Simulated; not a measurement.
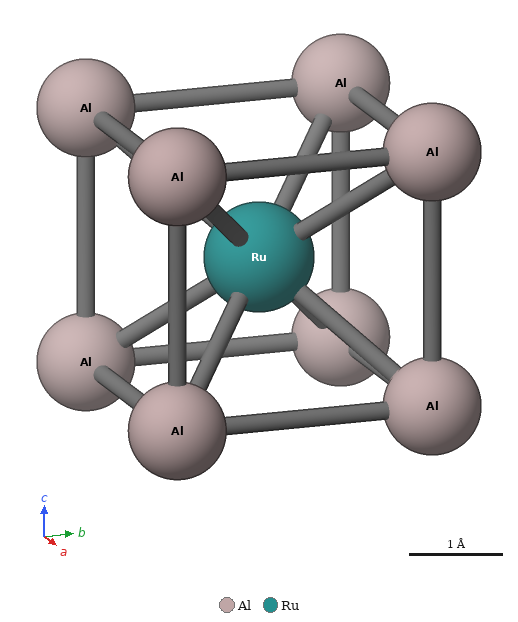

Fig. 1: The input geometry (ball-and-stick view of the cell of the calculation, seen slightly off an axis). Near neighbours in the crystal (not all of them lie inside the picture): Al has 6 Al at 2.84 to 2.92 Å and 8 Ru at 2.50 Å; Ru has 8 Al at 2.50 Å and 6 Ru at 2.84 to 2.92 Å.

# Single-point calculation of AlRu

- system: AlRu (P4/mmm, 2 atoms in the cell)
- method: DFT PBE, scalar-relativistic, plane waves, PAW, no spin polarisation

The structure derives from an entry of the Crystallography Open Database. It belongs to a series of runs on one base structure; here: strain -0.025 along x and y, -0.050 along z, atoms carried along.

Input file
```yaml
crystal:
  lattice:
    - [2.91681, 0.0, 0.0]
    - [0.0, 2.91681, 0.0]
    - [0.0, 0.0, 2.84202]
  atoms:
    - { symbol: Al, position: [0.0, 0.0, 0.0] }
    - { symbol: Ru, position: [0.5, 0.5, 0.5] }
basis:
  ecutwfc: 420
kpoints:
  mp_grid: { grid: [16, 16, 16] }
hamiltonian:
  xc: pbe
scf:
  occupations: { method: gaussian, width: 0.15 }
output:
  forces: true
  stress: true
  eigenvalues: true
  write_density: true
  write_potential: true
  elf: true
  volumetric_format: npy
```

Machine: 1 thread of Intel Xeon @ 2.70GHz, 189 GiB of memory available, shared host.

Launched with:
```bash
dft run input.yaml --threads 1 --pin off --max-ram 2560MiB --backend cpu --events-out ev --progress --plain --runs-dir out
```

Output
```
Engine: dft, x86_64-unknown-linux-gnu
Pseudopotentials: kind: paw
Pseudopotential: Al, paw, valence charge 3, recommended cutoff 420 eV (normal), Al.paw
Pseudopotential: Ru, paw, valence charge 16, recommended cutoff 420 eV (normal), Ru.paw
Functional definition: PBE
  parameter kappa = 0.804
  parameter beta = 0.06672455060314922
  exchange = pbe_x(kappa = kappa, mu = beta*pi^2/3)
  correlation = pbe_c(beta = beta)
Crystal: 2 atoms, lattice volume = 24.179 Å³
Basis set: ecut = 420 eV, 461 PW (Γ), exchange–correlation on 40×40×40 points (8 copies of the dense FFT grid, shifted against one another)
Bands: 14, of which v1, the nominal top of the filled ones, is band 10 counted from 1 (9 counted from 0)
Symmetry: 16 space group operations
Space group: P4/mmm (ITA 123), of the structure as read, at distance tolerance 2.9e-5 Å
k-points: 405 of 4096
Non-local potential: Al, projectors of the file, l = 0: 2, l = 1: 2, l = 2: 1
Non-local potential: Ru, projectors of the file, l = 0: 3, l = 1: 2, l = 2: 2, l = 3: 1
PAW form: soft (Blöchl's): semilocal exchange-correlation on the pseudo side does not see the compensation charge
PAW one-centre angular grid: Al, 110 points (default); XC on 64 Gauss nodes
PAW one-centre angular grid: Ru, 590 points (default); XC on 64 Gauss nodes
Initial density: superposition of atomic densities (neutral atoms: chi_scale 0, normalization atom), corrected by the library's trained network
Initial wavefunctions: pseudopotential atomic-orbital guess
Functional: x = pbe(κ = 0.804, μ = 0.2195149727645171), c = pbe(β = 0.06672455060314922)
SCF iter   1: F=—  HF=-6417.222418 eV  |F-HF|=—  |Δ(HF+E_count)|=         —  Δρ=3.83e-3  dr2=3.29e-3  ethr=1.77e-3  ⟨swp⟩=5.0  Hψ=28816  notcnv=0
preconditioner: auto → none  [metal: Δε(μ)=0.013 eV  Ē_g=9.732 eV  σ=0.150 eV  W_gap=0.05  n_scr=6 (ndim 8)  ℏωp=25.0 eV  f_vac=0.000  D(μ)=1.46/eV (n_scr^D=18)  sad-step TF]
SCF iter   2: F=—  HF=-6417.221122 eV  |F-HF|=—  |Δ(HF+E_count)|=   1.30e-3  Δρ=2.27e-3  dr2=1.43e-3  ethr=1.73e-5  ⟨swp⟩=2.2  Hψ=9704  notcnv=0
SCF iter   3: F=—  HF=-6417.220656 eV  |F-HF|=—  |Δ(HF+E_count)|=   4.66e-4  Δρ=3.01e-4  dr2=1.68e-5  ethr=7.54e-6  ⟨swp⟩=2.3  Hψ=8648  notcnv=0
SCF iter   4: F=—  HF=-6417.220708 eV  |F-HF|=—  |Δ(HF+E_count)|=   5.29e-5  Δρ=9.55e-5  dr2=1.00e-6  ethr=8.84e-8  ⟨swp⟩=2.1  Hψ=8207  notcnv=0
iter 5 did not close the SCF: its close was put off for the readings that it lacked (scf_convergence_deferred on its scf_iter line)
SCF iter   5: F=-6417.220708 eV  HF=-6417.220708 eV  |F-HF|=7.85e-8  |Δ(HF+E_count)|=   8.31e-7  Δρ=2.12e-5  dr2=9.58e-8  ethr=5.28e-9  ⟨swp⟩=2.2  Hψ=9333  notcnv=0
SCF iter   6: F=-6417.220708 eV  HF=-6417.220708 eV  |F-HF|=1.38e-9  |Δ(HF+E_count)|=   2.73e-8  Δρ=3.29e-6  dr2=1.15e-9  ethr=5.04e-10  ⟨swp⟩=5.7  Hψ=33065  notcnv=0
SCF 1 converged in 6 iterations: F = -6417.220708 eV  dr2 = 1.15e-9
  greatest PAW one-centre occupation: 0.999 electrons in one spin orbital (limit 2), on the Ru atom at site 1 (counted from 0), in its partial waves of l = 0
```

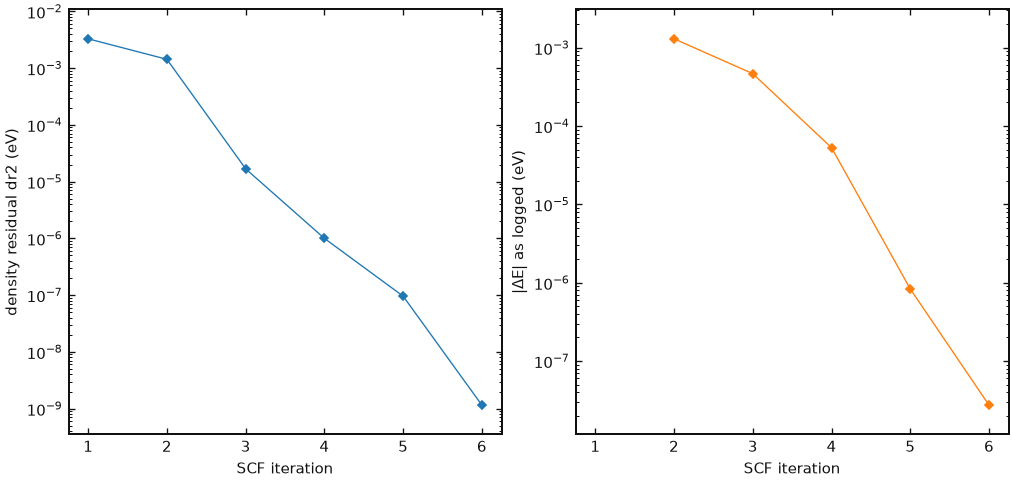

Fig. 2: Convergence of the self-consistent field: density residual dr2 and size of the energy change against the SCF iteration. The residual falls at every step.

```
SCF converged after 6 iterations
Free energy (F): -6417.220708 eV
Harris-Foulkes:  -6417.220708 eV  (|F-HF|=1.38e-9)
Internal energy: -6417.204170 eV  (E = F + TS)
E sigma→0 (E₀):  -6417.212439 eV
Entropy (-TS):   -0.016538 eV (-8.269 meV/atom)
Fermi energy:    18.227783 eV
--- Per-component energies (eV) ---
  E_band       = -84.010146
  E_kinetic    = 549.446211
  E_local      = -1701.060449  (includes V_loc(G=0)·N_el)
  E_nonlocal   = 355.635382
  E_hartree    = 606.691466
  E_xc         = -234.565714
  E_vxc        = -273.827933  (∫ρ·V_xc dr)
  E_paw        = -3929.870223  (= ΣΔE_a)
  E_vpaw       = -227.586954  (= ΣTr[D̂ρ^β])
  E_aug_tail   = -0.000193  (compensation charges beyond the density's cutoff)
  E_ewald      = -2063.480650
  E_smearing   = -0.016538  (= −TS)
  E_closure    = -0.000000  (closes the sum)
  Σ components = -6417.220708   (vs F -6417.220708, Δ=0.00e0)
--- Forces (eV/Å), atoms counted from 1 ---
  atom   1  Al    -0.00000000     0.00000000     0.00000000
  atom   2  Ru     0.00000000    -0.00000000    -0.00000000
  max |Σ_I F_I| component: 5.96e-29 eV/Å
--- Stress (GPa, compression-positive) ---
       27.963616      -0.000000      -0.000000
       -0.000000      27.963616      -0.000000
       -0.000000      -0.000000      34.130861
  P = ⅓ Tr σ = 30.0194 GPa (300.194 kbar)
--- Band table (eV; the first three rows and the last of 405) ---
  k-point 0: bands = ["-53.6373", "-23.5915", "-23.5915", "-23.5497", "7.9393", "14.0333", "14.0444", "18.2878", "18.4850", "18.4850", "24.5233", "24.5233", "25.3803", "29.6414"]
  k-point 1: bands = ["-53.6361", "-23.5903", "-23.5903", "-23.5636", "8.0239", "14.0662", "14.0896", "18.3005", "18.3596", "18.3596", "24.7008", "24.7008", "24.9328", "29.6054"]
  k-point 2: bands = ["-53.6327", "-23.6032", "-23.5869", "-23.5869", "8.2738", "14.1620", "14.2075", "18.0331", "18.0331", "18.3370", "23.9596", "25.1839", "25.1839", "29.0296"]
  k-point 404: bands = ["-53.5626", "-23.8391", "-23.7958", "-23.7958", "12.9473", "12.9473", "13.0111", "20.0156", "20.2277", "21.4337", "22.5373", "22.5373", "22.7480", "27.4755"]
```

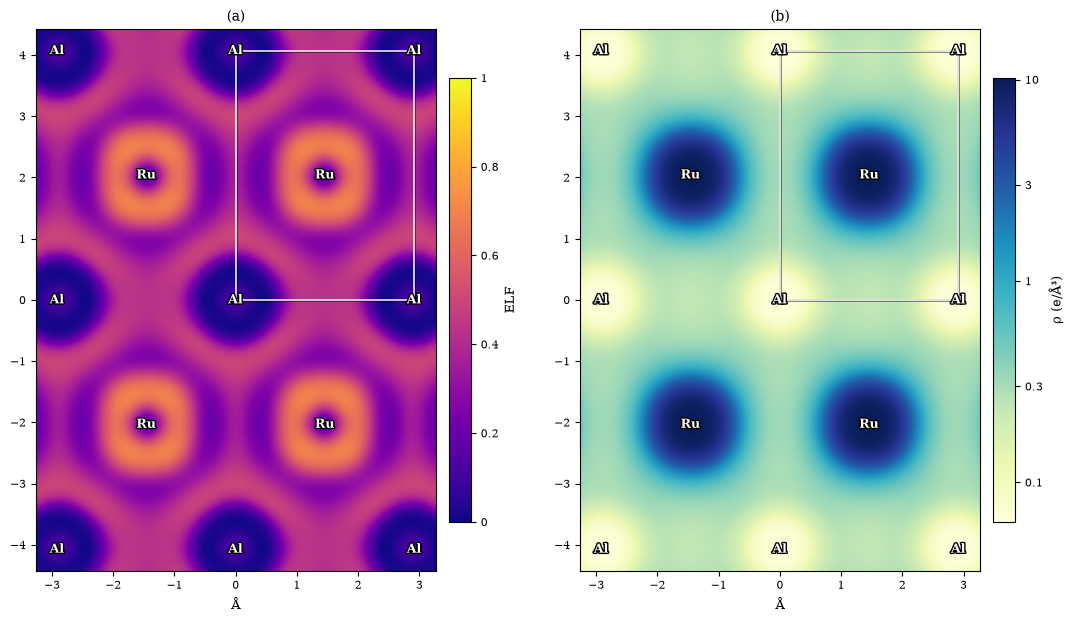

Fig. 3: (a) electron localisation function; (b) valence electron density on the (011̄) plane of the conventional cell. Atoms in the plane: Al and Ru. Al–Ru (2.50 Å): ρ is about 0.41 e/Å³ halfway; the ELF is about 0.35 at the midpoint (no localised pair between them). Al–Al (2.92 Å): ρ is about 0.24 e/Å³ halfway; the ELF is about 0.45 at the midpoint; no shared electron pair. Ru–Ru (2.92 Å): ρ is about 0.32 e/Å³ halfway; the ELF is about 0.35 at the midpoint; no shared electron pair. Away from the nuclei the density in this plane falls to 0.24 e/Å³ at its lowest. The strong features right at Ru lie inside the PAW spheres (semicore, d or f shells) and say nothing about bonding. The fields are those of the smooth PAW valence density.

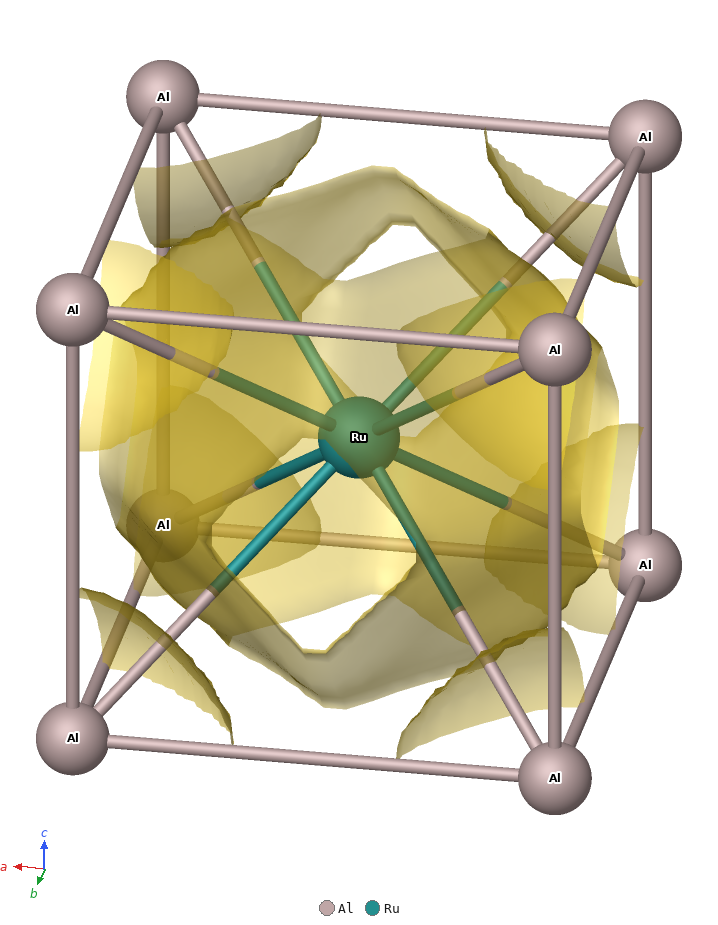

Fig. 4: Isosurface of the electron localisation function at 0.4 (yellow), seen at an oblique angle. Only the valence region is drawn (cores and ρ < 0.01 e/Å³ removed). Sticks mark near contacts. The outline is the cell set on symmetry axes. Along the contacts the grid gives the following. Al–Ru (2.50 Å): the ELF is about 0.35 at the midpoint; no shared electron pair. Al–Al (2.84 Å): the ELF is about 0.45 at the midpoint; no localised pair between them.

Summary

| quantity | value |
| --- | --- |
| outcome | converged |
| space group (tolerance 0.01 Å) | P4/mmm (123) |
| electrons treated | 19 |
| free energy | −6417.2207 eV |
| Fermi energy | 18.228 eV |
| gap on the k-point mesh | none (metallic) |
| pressure | 30.02 GPa |
| largest force (length of the vector) | under 0.001 eV/Å |
| wall time | 7.6 s |
| peak memory | 0.42 GiB |

Notes

The cell is under a pressure of 30 GPa at this level, so it is not at its equilibrium volume.
